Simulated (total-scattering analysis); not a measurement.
# Pair distribution function of glassy 70SiO₂–10CoO–20Na₂O (mol %)

The sample is glassy 70SiO₂–10CoO–20Na₂O (mol %) at 300 K, 302 atoms in a periodic box. The method: classical molecular dynamics, Morse and Coulomb pair potential with partial charges (Pedone, Malavasi, Menziani, Cormack and Segre, J. Phys. Chem. B 110, 11780 (2006)). The density is 2.62 g/cm³. All curves are averages over 8.0 ps. How it was made: 302 atoms placed at random at 2.47 g/cm³, melted at 4000 K for 8 ps, cooled at 200 K/ps. So fast a quench leaves no time for crystals.

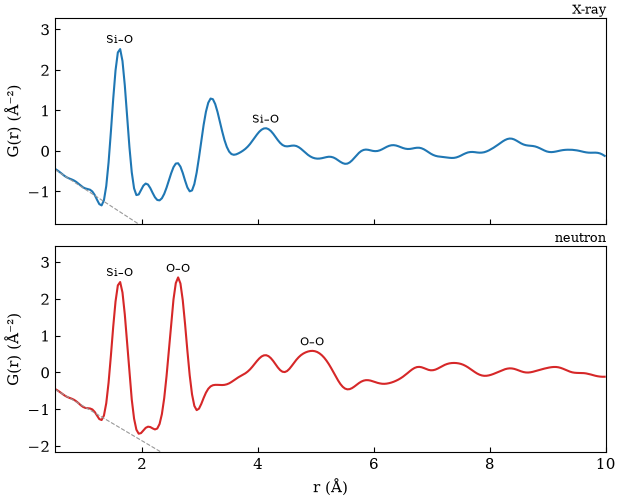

In the X-ray curve the peak at 1.61 Å comes mainly from Si–O pairs and that at 4.13 Å from Si–O pairs. In the neutron curve the peak at 1.61 Å comes mainly from Si–O pairs, that at 2.62 Å from O–O pairs and that at 4.93 Å from O–O pairs. X-rays bring out Si–Si (10 % of their weight at Q = 0, 4 % for neutrons), neutrons O–O (46 % against 20 %). At small r no two atoms meet, and G(r) follows −4πρ₀r (dashed) with ρ₀ = 0.0741 atoms per Å³. Measured curves are checked by that slope. The curves include the broadening of a measurement up to Q = 20 Å⁻¹ with a Lorch window.

Unless a measurement is named, the values are calculated.

Measured cost: 26 s on 1 thread of AMD EPYC 9R45 (Zen 5), shared host (LAMMPS, dynamics of 20868 steps in all, Na42Co10Si73O177, 302 atoms).
